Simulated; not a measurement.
**MoW: one candidate of a structure search**

Aim: relax a trial structure of MoW and see where it ends.

Program: an electronic-structure code. Level of theory: DFT PBE, scalar-relativistic, plane waves, PAW. These are calculated values, not measurements.

**1. The system as given**

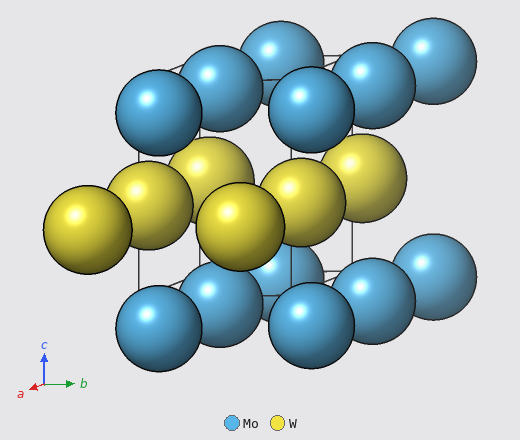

The starting structure, seen slightly off an axis (molybdenum blue, tungsten yellow). 3×2×1 cells are drawn. Atoms on the faces are drawn again on the opposite ones.

Structure file:

```xyz
2
Lattice="2.8502 0.0000 0.0000 -1.4251 2.4684 0.0000 0.0000 0.0000 4.0639" Properties=species:S:1:pos:R:3 pbc="T T T"
Mo    0.0000    1.6456    0.0000
W     1.4251    0.8228    2.0320
```

Recipe of the guess: species swapped into a database cell of GaTc (P-6m2, No. 187), with W on the Ga sites and Mo on the Tc sites. Its size is a rough estimate.

**2. A first look at the guess**

input.yaml reads:

```yaml
crystal:
  lattice:
    - [2.85020803, 0.0, 0.0]
    - [-1.42510401, 2.46835256, 0.0]
    - [0.0, 0.0, 4.06394221]
  atoms:
    - { symbol: Mo, position: [0.33333333, 0.66666667, 0.0] }
    - { symbol: W, position: [0.66666667, 0.33333333, 0.5] }
basis:
  ecutwfc: 420
kpoints:
  mp_grid: { grid: [6, 6, 4] }
hamiltonian:
  xc: pbe
scf:
  occupations: { method: gaussian, width: 0.1 }
  lower_state_search: "off"
output:
  forces: true
  stress: true
  eigenvalues: true
```

Started as:

```console
$ dft run input.yaml --threads 1 --pin off --max-ram 2560MiB --backend cpu --events-out ev --progress --plain --runs-dir out
```

What it wrote (excerpt; [...] marks lines left out):

```text
Warning: RAYON_NUM_THREADS=1 ignored (pool sized by the plan → 1); use --threads N
[...]
Pseudopotentials: kind: paw
Pseudopotential: Mo, paw, valence charge 14, recommended cutoff 420 eV (normal), Mo.paw
Pseudopotential: W, paw, valence charge 14, recommended cutoff 420 eV (normal), W.paw
Functional definition: PBE
[...]
Crystal: 2 atoms, lattice volume = 28.591 Å³
Basis set: ecut = 420 eV, 565 PW (Γ), exchange–correlation on 40×40×60 points (8 copies of the dense FFT grid, shifted against one another)
Bands: 18, of which v1, the nominal top of the filled ones, is band 14 counted from 1 (13 counted from 0)
Symmetry: 12 space group operations
Space group: P-6m2 (ITA 187), of the structure as read, at distance tolerance 3.1e-5 Å
[...]
SCF converged after 6 iterations
Free energy (F): -15339.225360 eV
[...]
E sigma→0 (E₀):  -15339.218348 eV
Entropy (-TS):   -0.014024 eV (-7.012 meV/atom)
Fermi energy:    24.070591 eV
[...]
--- Forces (eV/Å), atoms counted from 1 ---
  atom   1  Mo    -0.00000000     0.00000000     0.00000000
  atom   2  W      0.00000000    -0.00000000    -0.00000000
[...]
--- Stress (GPa, compression-positive) ---
       40.718581       0.000000       0.000000
        0.000000      40.718581      -0.000000
        0.000000      -0.000000      47.727223
  P = ⅓ Tr σ = 43.0548 GPa (430.548 kbar)
--- Band table (eV; the first three rows and the last of 21) ---
  k-point 0: bands = ["-49.3465", "-36.4350", "-14.1301", "-13.2591", "-13.2591", "-10.2526", "-10.0753", "-10.0753", "15.4133", "18.0973", "22.7674", "22.7674", "23.8678", "23.8678", "24.1546", "24.1546", "24.7189", "27.2539"]
[...]
```

Run time: 6.8 s. Hardware: 1 thread of Intel Xeon at 2.50GHz (Skylake/Cascade Lake), shared host; peak memory 0.31 GiB.

Read-out: pressure 43.1 GPa, largest force 0.00 eV/Å, gap on this mesh none (metal). A cheap, loose relaxation comes first.

**3. Coarse relaxation**

Changes to input.yaml since step 2:

```diff
@@ -21 +21,6 @@
   eigenvalues: true
+relax:
+  adjacent_minimum: "off"
+  f_tol: 0.04
+  max_steps: 70
+  cell: { stress_tol: 0.4 }
```

Started as:

```console
$ dft run input.yaml --threads 1 --pin off --max-ram 2560MiB --backend cpu --events-out ev --progress --plain --runs-dir out
```

What it wrote:

```text
Warning: RAYON_NUM_THREADS=1 ignored (pool sized by the plan → 1); use --threads N
Engine: dft, x86_64-unknown-linux-gnu
[... 4 set-up lines as earlier in the session ...]
  parameter kappa = 0.804
  parameter beta = 0.06672455060314922
  exchange = pbe_x(kappa = kappa, mu = beta*pi^2/3)
  correlation = pbe_c(beta = beta)
Crystal: 2 atoms, lattice volume = 28.591 Å³
Basis set: ecut = 420 eV, 565 PW (Γ), exchange–correlation on 40×40×60 points (8 copies of the dense FFT grid, shifted against one another)
Bands: 18, of which v1, the nominal top of the filled ones, is band 14 counted from 1 (13 counted from 0)
[... 2 set-up lines as earlier in the session ...]
k-points: 21 of 144 (time reversal used)
Non-local potential: Mo, projectors of the file, l = 0: 3, l = 1: 2, l = 2: 2, l = 3: 1
Non-local potential: W, projectors of the file, l = 0: 3, l = 1: 2, l = 2: 2, l = 3: 1
PAW form: soft (Blöchl's): semilocal exchange-correlation on the pseudo side does not see the compensation charge
PAW one-centre angular grid: Mo, 590 points (default); XC on 64 Gauss nodes
PAW one-centre angular grid: W, 590 points (default); XC on 64 Gauss nodes
Initial density: superposition of atomic densities (neutral atoms: chi_scale 0, normalization atom), corrected by the library's trained network
Initial wavefunctions: pseudopotential atomic-orbital guess
Functional: x = pbe(κ = 0.804, μ = 0.2195149727645171), c = pbe(β = 0.06672455060314922)
SCF iter   1: F=—  HF=-15339.231088 eV  |F-HF|=—  |Δ(HF+E_count)|=         —  Δρ=1.07e-2  dr2=2.70e-2  ethr=1.77e-3  ⟨swp⟩=5.0  Hψ=1672  notcnv=0
preconditioner: auto → none  [metal: Δε(μ)=0.039 eV  Ē_g=5.547 eV  σ=0.100 eV  W_gap=0.22  n_scr=8 (ndim 8)  ℏωp=24.1 eV  f_vac=0.000  D(μ)=2.61/eV (n_scr^D=34)  sad-step TF]
SCF iter   2: F=—  HF=-15339.227566 eV  |F-HF|=—  |Δ(HF+E_count)|=   3.52e-3  Δρ=6.28e-3  dr2=9.55e-3  ethr=9.65e-5  ⟨swp⟩=1.0  Hψ=547  notcnv=0
SCF iter   3: F=—  HF=-15339.225364 eV  |F-HF|=—  |Δ(HF+E_count)|=   2.20e-3  Δρ=4.16e-4  dr2=2.70e-5  ethr=3.41e-5  ⟨swp⟩=2.0  Hψ=498  notcnv=0
SCF iter   4: F=—  HF=-15339.225361 eV  |F-HF|=—  |Δ(HF+E_count)|=   3.48e-6  Δρ=1.22e-4  dr2=4.34e-6  ethr=9.66e-8  ⟨swp⟩=2.0  Hψ=674  notcnv=0
SCF iter   5: F=—  HF=-15339.225360 eV  |F-HF|=—  |Δ(HF+E_count)|=   9.97e-7  Δρ=2.73e-5  dr2=2.53e-7  ethr=1.55e-8  ⟨swp⟩=2.0  Hψ=625  notcnv=0
SCF iter   6: F=-15339.225360 eV  HF=-15339.225360 eV  |F-HF|=5.60e-9  |Δ(HF+E_count)|=   1.91e-8  Δρ=9.07e-6  dr2=1.65e-8  ethr=3.57e-10  ⟨swp⟩=5.3  Hψ=1452  notcnv=0
SCF 1 converged in 6 iterations: F = -15339.225360 eV  dr2 = 1.65e-8
relax step   1: F+E_penalty+E_count = -15339.22535997 eV  Δ(F+E_penalty+E_count) = +0.000e0 eV  max|allowed force component| = 1.850e-16 eV/Å  Δτ_max = 0.0000 Å  P = +43.055 GPa  Ω = 28.591 Å³  (6 SCF iters, dr2 threshold 1.00e-7 eV, accepted)
Crystal: 2 atoms, lattice volume = 32.989 Å³
Basis set: ecut = 420 eV, 615 PW (Γ), exchange–correlation on 40×40×60 points (8 copies of the dense FFT grid, shifted against one another)
Initial density: handed on by an earlier stage of this run
Initial wavefunctions: those handed on with the density
iter 1 solved again at ethr=5.18e-4 eV; its pass at ethr=3.10e-3 eV (dr2=1.45e-1 eV) is discarded
SCF iter   1: F=—  HF=-15339.720720 eV  |F-HF|=—  |Δ(HF+E_count)|=         —  Δρ=1.23e-2  dr2=1.45e-1  ethr=5.18e-4  ⟨swp⟩=1.0  Hψ=2212  notcnv=0
preconditioner: auto → none  [insulator: Δε(μ)=0.125 eV  Ē_g=4.735 eV  σ=0.100 eV  W_gap=0.52  n_scr=8 (ndim 8)  ℏωp=22.4 eV  f_vac=0.000  D(μ)=3.08/eV (n_scr^D=34)  ε∞_Penn≈23.4]
SCF iter   2: F=—  HF=-15339.709259 eV  |F-HF|=—  |Δ(HF+E_count)|=   1.15e-2  Δρ=4.52e-3  dr2=1.18e-2  ethr=5.16e-4  ⟨swp⟩=1.1  Hψ=383  notcnv=0
SCF iter   3: F=—  HF=-15339.708724 eV  |F-HF|=—  |Δ(HF+E_count)|=   5.36e-4  Δρ=1.21e-3  dr2=6.70e-4  ethr=4.21e-5  ⟨swp⟩=1.6  Hψ=403  notcnv=0
SCF iter   4: F=—  HF=-15339.708742 eV  |F-HF|=—  |Δ(HF+E_count)|=   1.82e-5  Δρ=3.06e-4  dr2=1.32e-5  ethr=2.39e-6  ⟨swp⟩=1.7  Hψ=404  notcnv=0
SCF iter   5: F=—  HF=-15339.708750 eV  |F-HF|=—  |Δ(HF+E_count)|=   7.74e-6  Δρ=2.89e-5  dr2=1.34e-7  ethr=4.70e-8  ⟨swp⟩=2.1  Hψ=554  notcnv=0
SCF iter   6: F=-15339.708750 eV  HF=-15339.708750 eV  |F-HF|=3.00e-9  |Δ(HF+E_count)|=   2.60e-8  Δρ=5.76e-6  dr2=7.27e-9  ethr=4.78e-10  ⟨swp⟩=2.3  Hψ=1369  notcnv=0
SCF 2 converged in 6 iterations: F = -15339.708750 eV  dr2 = 7.27e-9
relax step   2: F+E_penalty+E_count = -15339.70874964 eV  Δ(F+E_penalty+E_count) = -4.834e-1 eV  max|allowed force component| = 1.110e-16 eV/Å  Δτ_max = 0.0000 Å  P = -2.532 GPa  Ω = 32.989 Å³  energy of the carried Pulay correction = -1.834e-3 eV  (6 SCF iters, dr2 threshold 2.00e-7 eV, accepted)
Crystal: 2 atoms, lattice volume = 32.689 Å³
iter 1 solved again at ethr=2.67e-6 eV; its pass at ethr=3.10e-3 eV (dr2=7.47e-4 eV) is discarded
SCF iter   1: F=—  HF=-15339.717435 eV  |F-HF|=—  |Δ(HF+E_count)|=         —  Δρ=1.54e-3  dr2=7.27e-4  ethr=2.67e-6  ⟨swp⟩=2.0  Hψ=2094  notcnv=0
preconditioner: auto → none  [metal: Δε(μ)=0.027 eV  Ē_g=4.774 eV  σ=0.100 eV  W_gap=0.15  n_scr=8 (ndim 8)  ℏωp=22.5 eV  f_vac=0.000  D(μ)=3.59/eV (n_scr^D=42)]
SCF iter   2: F=—  HF=-15339.717372 eV  |F-HF|=—  |Δ(HF+E_count)|=   6.31e-5  Δρ=6.86e-4  dr2=1.02e-4  ethr=2.60e-6  ⟨swp⟩=1.0  Hψ=380  notcnv=0
SCF iter   3: F=—  HF=-15339.717363 eV  |F-HF|=—  |Δ(HF+E_count)|=   8.78e-6  Δρ=9.23e-5  dr2=2.02e-6  ethr=3.63e-7  ⟨swp⟩=1.2  Hψ=384  notcnv=0
iter 4 did not close the SCF: its close was put off for the readings that it lacked (scf_convergence_deferred on its scf_iter line)
SCF iter   4: F=-15339.717363 eV  HF=-15339.717363 eV  |F-HF|=2.62e-8  |Δ(HF+E_count)|=   1.48e-7  Δρ=1.42e-5  dr2=5.13e-8  ethr=7.22e-9  ⟨swp⟩=2.3  Hψ=559  notcnv=0
iter 5 did not close the SCF: its close was put off for the readings that it lacked (scf_convergence_deferred on its scf_iter line)
SCF iter   5: F=-15339.717363 eV  HF=-15339.717363 eV  |F-HF|=1.40e-10  |Δ(HF+E_count)|=   2.20e-9  Δρ=4.22e-6  dr2=2.38e-9  ethr=1.83e-10  ⟨swp⟩=2.2  Hψ=581  notcnv=0
SCF iter   6: F=-15339.717363 eV  HF=-15339.717363 eV  |F-HF|=3.58e-10  |Δ(HF+E_count)|=  4.33e-10  Δρ=1.06e-6  dr2=4.84e-10  ethr=8.50e-12  ⟨swp⟩=1.3  Hψ=1032  notcnv=0
SCF 3 converged in 6 iterations: F = -15339.717363 eV  dr2 = 4.84e-10
relax step   3: F+E_penalty+E_count = -15339.71736332 eV  Δ(F+E_penalty+E_count) = -8.614e-3 eV  max|allowed force component| = 1.758e-16 eV/Å  Δτ_max = 0.0000 Å  P = -0.389 GPa  Ω = 32.689 Å³  energy of the carried Pulay correction = -1.726e-3 eV  (6 SCF iters, dr2 threshold 2.00e-7 eV, accepted)
[... 13 lines left out ...]
relax step   4: F+E_penalty+E_count = -15339.71262571 eV  Δ(F+E_penalty+E_count) = +4.738e-3 eV  max|allowed force component| = 7.065e-17 eV/Å  Δτ_max = 0.0000 Å  P = +13.188 GPa  Ω = 30.936 Å³  energy of the carried Pulay correction = -1.095e-3 eV  (6 SCF iters, dr2 threshold 2.00e-7 eV, rejected (line search))
[... 11 lines left out ...]
relax step   5: F+E_penalty+E_count = -15339.75177113 eV  Δ(F+E_penalty+E_count) = -3.441e-2 eV  max|allowed force component| = 1.480e-16 eV/Å  Δτ_max = 0.0000 Å  P = +1.886 GPa  Ω = 32.263 Å³  energy of the carried Pulay correction = -1.591e-3 eV  (6 SCF iters, accepted)
[... 11 lines left out ...]
relax step   6: F+E_penalty+E_count = -15339.76423913 eV  Δ(F+E_penalty+E_count) = -1.247e-2 eV  max|allowed force component| = 4.366e-17 eV/Å  Δτ_max = 0.0000 Å  P = +3.469 GPa  Ω = 32.000 Å³  energy of the carried Pulay correction = -1.519e-3 eV  (6 SCF iters, dr2 threshold 2.00e-7 eV, accepted)
[... 11 lines left out ...]
relax step   7: F+E_penalty+E_count = -15339.76586652 eV  Δ(F+E_penalty+E_count) = -1.627e-3 eV  max|allowed force component| = 2.544e-17 eV/Å  Δτ_max = 0.0000 Å  P = +3.015 GPa  Ω = 32.052 Å³  energy of the carried Pulay correction = -1.560e-3 eV  (6 SCF iters, dr2 threshold 2.00e-7 eV, accepted)
[... 12 lines left out ...]
relax step   8: F+E_penalty+E_count = -15339.77030105 eV  Δ(F+E_penalty+E_count) = -4.435e-3 eV  max|allowed force component| = 3.173e-17 eV/Å  Δτ_max = 0.0000 Å  P = -0.023 GPa  Ω = 32.412 Å³  energy of the carried Pulay correction = -1.696e-3 eV  (6 SCF iters, dr2 threshold 2.00e-7 eV, accepted)
Basis set: ecut = 420 eV, 627 PW (Γ), exchange–correlation on 40×40×64 points (8 copies of the dense FFT grid, shifted against one another)
Initial wavefunctions: pseudopotential atomic-orbital guess (no wavefunctions were taken with the density)
iter 1 solved again at ethr=4.05e-8 eV; its pass at ethr=3.10e-3 eV (dr2=1.14e-5 eV) is discarded
SCF iter   1: F=—  HF=-15339.772171 eV  |F-HF|=—  |Δ(HF+E_count)|=         —  Δρ=4.25e-4  dr2=2.89e-6  ethr=4.05e-8  ⟨swp⟩=3.0  Hψ=2617  notcnv=0
preconditioner: auto → none  [insulator: Δε(μ)=0.128 eV  Ē_g=4.773 eV  σ=0.100 eV  W_gap=0.62  n_scr=8 (ndim 8)  ℏωp=22.6 eV  f_vac=0.000  D(μ)=1.64/eV (n_scr^D=22)  ε∞_Penn≈23.4]
SCF iter   2: F=—  HF=-15339.772218 eV  |F-HF|=—  |Δ(HF+E_count)|=   4.79e-5  Δρ=2.13e-4  dr2=6.97e-7  ethr=1.03e-8  ⟨swp⟩=1.0  Hψ=378  notcnv=0
SCF iter   3: F=—  HF=-15339.772236 eV  |F-HF|=—  |Δ(HF+E_count)|=   1.72e-5  Δρ=7.08e-6  dr2=5.14e-9  ethr=2.49e-9  ⟨swp⟩=3.0  Hψ=687  notcnv=0
iter 4 did not close the SCF: its close was put off for the readings that it lacked (scf_convergence_deferred on its scf_iter line)
SCF iter   4: F=-15339.772236 eV  HF=-15339.772236 eV  |F-HF|=3.64e-12  |Δ(HF+E_count)|=   8.45e-9  Δρ=1.23e-6  dr2=1.92e-10  ethr=1.84e-11  ⟨swp⟩=2.6  Hψ=568  notcnv=0
iter 5 did not close the SCF: its close was put off for the readings that it lacked (scf_convergence_deferred on its scf_iter line)
SCF iter   5: F=-15339.772236 eV  HF=-15339.772236 eV  |F-HF|=1.46e-11  |Δ(HF+E_count)|=  3.64e-11  Δρ=1.81e-7  dr2=1.23e-11  ethr=1.00e-12  ⟨swp⟩=2.2  Hψ=512  notcnv=0
SCF iter   6: F=-15339.772236 eV  HF=-15339.772236 eV  |F-HF|=0.00e0  |Δ(HF+E_count)|=  5.46e-12  Δρ=3.70e-8  dr2=4.03e-13  ethr=1.00e-12  ⟨swp⟩=2.0  Hψ=1014  notcnv=0
SCF 9 converged in 6 iterations: F = -15339.772236 eV  dr2 = 4.03e-13
relax step   9: F+E_penalty+E_count = -15339.77223561 eV  Δ(F+E_penalty+E_count) = -1.935e-3 eV  max|allowed force component| = 3.751e-17 eV/Å  Δτ_max = 0.0000 Å  P = +0.032 GPa  Ω = 32.412 Å³  stress off target by 2.20e-1 GPa  SCF on the basis re-selected at this cell (its energy is not comparable with the rows above)  (6 SCF iters)
basis re-selected at this cell: Δ(F+E_penalty+E_count) = -1.935e-3 eV, ΔP = +0.055 GPa vs the last step (what re-selecting the basis moved, of the pressure what is left beyond the Pulay correction that the steps carried, after the strain that the cell walked since its last selection, with what the two solves' SCF thresholds leave and, on support functions, any second-order correction that the steps lacked; it is no measure of the basis error at this ecutwfc). The dense FFT grid was sized anew with the basis: this SCF ran on 20×20×32 points, the steps before it on 20×20×30, so part of this shift can come from that change (see relax.cell in the input reference). This SCF's stress stands 2.20e-1 GPa from its target on what of the cell is left free (relax.cell.stress_tol is 4.00e-1 GPa) and its largest allowed force component is 3.75e-17 eV/Å (relax.f_tol is 4.00e-2 eV/Å): within both
SCF converged after 6 iterations
Free energy (F): -15339.772236 eV
Harris-Foulkes:  -15339.772236 eV  (|F-HF|=0.00e0)
Internal energy: -15339.764029 eV  (E = F + TS)
E sigma→0 (E₀):  -15339.768132 eV
Entropy (-TS):   -0.008207 eV (-4.103 meV/atom)
Fermi energy:    20.660140 eV
--- Per-component energies (eV) ---
  E_band       = -151.301466
  E_kinetic    = 890.436976
  E_local      = -1430.968232  (includes V_loc(G=0)·N_el)
  E_nonlocal   = 144.578121
  E_hartree    = 490.320054
  E_xc         = -449.706451
  E_vxc        = -466.888741  (∫ρ·V_xc dr)
  E_paw        = -11763.929290  (= ΣΔE_a)
  E_vpaw       = -269.099688  (= ΣTr[D̂ρ^β])
  E_aug_tail   = -0.000013  (compensation charges beyond the density's cutoff)
  E_ewald      = -3220.495194
  E_smearing   = -0.008207  (= −TS)
  E_closure    = 0.000000  (closes the sum)
  Σ components = -15339.772236   (vs F -15339.772236, Δ=0.00e0)
--- Forces (eV/Å), atoms counted from 1 ---
  atom   1  Mo     0.00000000    -0.00000000     0.00000000
  atom   2  W     -0.00000000     0.00000000    -0.00000000
  max |Σ_I F_I| component: 1.26e-17 eV/Å
--- Stress (GPa, compression-positive) ---
        0.157925      -0.000000       0.000000
       -0.000000       0.157925      -0.000000
        0.000000      -0.000000      -0.219699
  P = ⅓ Tr σ = 0.0321 GPa (0.321 kbar)
--- Band table (eV; the first three rows and the last of 21) ---
  k-point 0: bands = ["-52.7493", "-39.8330", "-17.1593", "-16.6042", "-16.6042", "-13.7770", "-13.4671", "-13.4671", "12.6720", "15.7625", "20.0543", "20.0543", "20.4322", "20.9337", "20.9337", "21.5432", "21.5432", "22.2117"]
  k-point 1: bands = ["-52.7492", "-39.8340", "-17.1017", "-16.6029", "-16.6029", "-13.8589", "-13.4689", "-13.4689", "13.2836", "15.8716", "19.8153", "19.8153", "20.0116", "20.4921", "20.4921", "20.8018", "22.4401", "22.4401"]
  k-point 2: bands = ["-52.7491", "-39.8350", "-17.0413", "-16.6016", "-16.6016", "-13.9436", "-13.4708", "-13.4708", "14.2038", "15.7849", "19.4810", "19.6260", "19.8619", "19.8619", "19.9559", "19.9559", "23.6276", "23.6276"]
  k-point 20: bands = ["-52.6762", "-39.6929", "-17.2186", "-17.1754", "-16.9544", "-14.0783", "-14.0203", "-13.7275", "17.3499", "17.6378", "17.9271", "18.0842", "19.5187", "19.5749", "21.6394", "21.6400", "24.3555", "24.7495"]
--- Relaxed structure (8 steps of the walk, 7 accepted, 1 SCFs on fresh bases) ---
  F+E_penalty+E_count = -15339.77223561 eV   max|allowed force component| = 3.751e-17 eV/Å   (the final SCF, on the basis selected at the relaxed cell)
  cell:  # Å, volume = 32.4121 Å³
    - [2.8746225574756177, -2.9114787557530635e-9, 6.488704730057288e-18]
    - [-1.437311276216394, 2.4894961625214167, -3.244352359337226e-18]
    - [9.251858377851696e-18, -2.231146168666573e-32, 4.529130977776854]
  atoms:
    - { symbol: Mo, position: [0.33333333333333337, 0.6666666666666666, 1.559209566427003e-33] }
    - { symbol: W, position: [0.6666666666666667, 0.33333333333333337, 0.49999999999999994] }
```

It took 55 s on 1 thread of Intel Xeon at 2.50GHz (Skylake/Cascade Lake), shared host; peak memory 0.33 GiB.

The steps of the relaxation:

| step | E - E(step 1) (eV/cell) | largest force component (eV/Å) | pressure (GPa) | volume (Å³) |
| --- | --- | --- | --- | --- |
| 1 | 0.0000 | 0.0000 | 43.05 | 28.59 |
| 2 | -0.4834 | 0.0000 | -2.53 | 32.99 |
| 3 | -0.4920 | 0.0000 | -0.39 | 32.69 |
| 4 | -0.4873 | 0.0000 | 13.19 | 30.94 |
| 5 | -0.5264 | 0.0000 | 1.89 | 32.26 |
| 6 | -0.5389 | 0.0000 | 3.47 | 32.00 |
| 7 | -0.5405 | 0.0000 | 3.01 | 32.05 |
| 8 | -0.5449 | 0.0000 | -0.02 | 32.41 |
| 9 | -0.5469 | 0.0000 | 0.03 | 32.41 |

Step 1 is the start. Step 9 repeats the geometry before it on a plane-wave basis chosen anew for that cell, so its energy need not be comparable with the rows above. Step 4 was tried and not accepted.

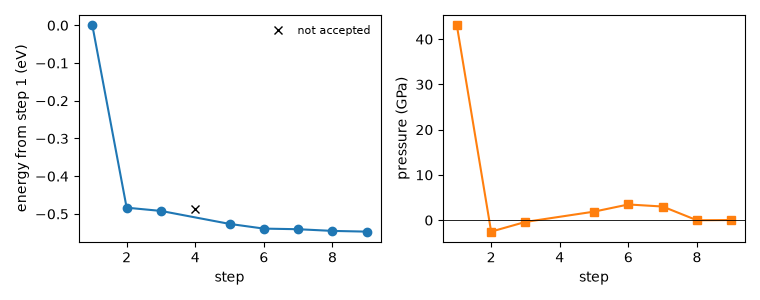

Energy and pressure along the relaxation.

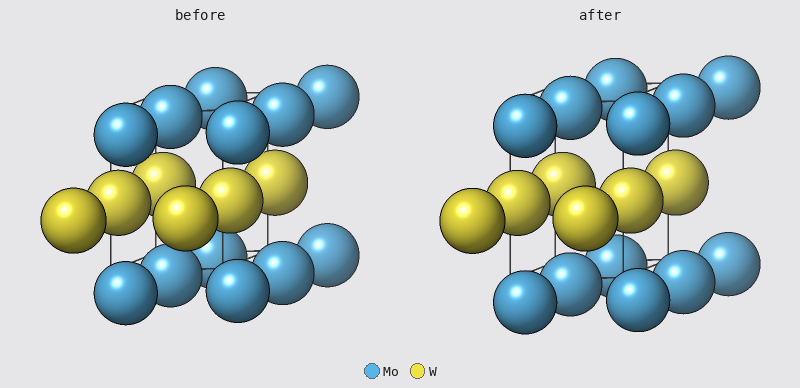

The structure before (left) and after (right) the relaxation, drawn at the same scale.

|  | before | after | change |
| --- | --- | --- | --- |
| a (Å) | 2.850 | 2.875 | +0.9 % |
| b (Å) | 2.850 | 2.875 | +0.9 % |
| c (Å) | 4.064 | 4.529 | +11.4 % |
| volume (Å³/atom) | 14.30 | 16.21 | +13.4 % |
| shortest distance (Å) | 2.615 | 2.808 | +7.4 % |
| space group (0.01 Å) | P-6m2 | P-6m2 | same |

Forces and stress were held to the start's 12 operations: a distortion of lower symmetry was not tested.

**4. Spin check on a coarse mesh**

input.yaml reads:

```yaml
crystal:
  lattice:
    - [2.8746225575, 0.0, 0.0]
    - [-1.4373112787, 2.4894961611, 0.0]
    - [0.0, 0.0, 4.5291309778]
  atoms:
    - { symbol: Mo, position: [0.3333333333, 0.6666666667, 0.0], spin: 1.0 }
    - { symbol: W, position: [0.6666666667, 0.3333333333, 0.5] }
basis:
  ecutwfc: 420
kpoints:
  mp_grid: { grid: [6, 6, 4] }
hamiltonian:
  xc: pbe
scf:
  occupations: { method: gaussian, width: 0.1 }
  lower_state_search: "off"
output:
  forces: true
  stress: true
  eigenvalues: true
  populations: true
magnetization:
  spin_polarized: true
```

Started as:

```console
$ dft run input.yaml --threads 1 --pin off --max-ram 2560MiB --backend cpu --events-out ev --progress --plain --runs-dir out
```

What it wrote (excerpt; [...] marks lines left out):

```text
[...]
SCF converged after 18 iterations
Magnetization: -0.0000 μB (14.0000 up, 14.0000 down)
Absolute magnetization: 0.0000 μB (∫|ρ↑−ρ↓|, with the PAW one-centre terms)
Spin contamination: 0.0000 ħ² per cell (⟨S²⟩ above its minimum at these occupations)
Per-site moments (μB) at R_I (Å): [(6.424413683792053e-7, 1.1581441123188008), (-7.115778904681558e-7, 1.1581441123188008)]
Free energy (F): -15339.772236 eV
[...]
  P = ⅓ Tr σ = 0.0320 GPa (0.320 kbar)
--- Band table (eV; the first three rows and the last of 42) ---
  k-point 0 ↑: bands = ["-52.7493", "-39.8330", "-17.1593", "-16.6042", "-16.6042", "-13.7770", "-13.4671", "-13.4671", "12.6720", "15.7625", "20.0543", "20.0543", "20.4322", "20.9337", "20.9337", "21.5432", "21.5432", "22.2117", "24.6388"]
[...]
--- Löwdin populations: 2 sites ---
  site symbol       q [e]    m [muB]
     0     Mo     14.0259     0.0000
     1      W     13.7997    -0.0000
  spilling = 0.006229 (of n_electrons = 28.000000)
```

Wall time 20 s (1 thread of Intel Xeon at 2.50GHz (Skylake/Cascade Lake), shared host); peak memory 0.33 GiB.

Site by site:

```csv
atom,Löwdin electrons
Mo1,14.03
W2,13.80
```

The Löwdin counts miss 0.17 of the 28 electrons, which the atomic orbitals do not span, so they are no charges.

The same cell is solved with trial moments on Mo. The largest site moment that stays is 0.00 μB and the cell's total 0.00 μB. The workflow keeps spin only above 0.25 μB on a site, so the next run goes without spin.

(Continued in part 2 of 2.)
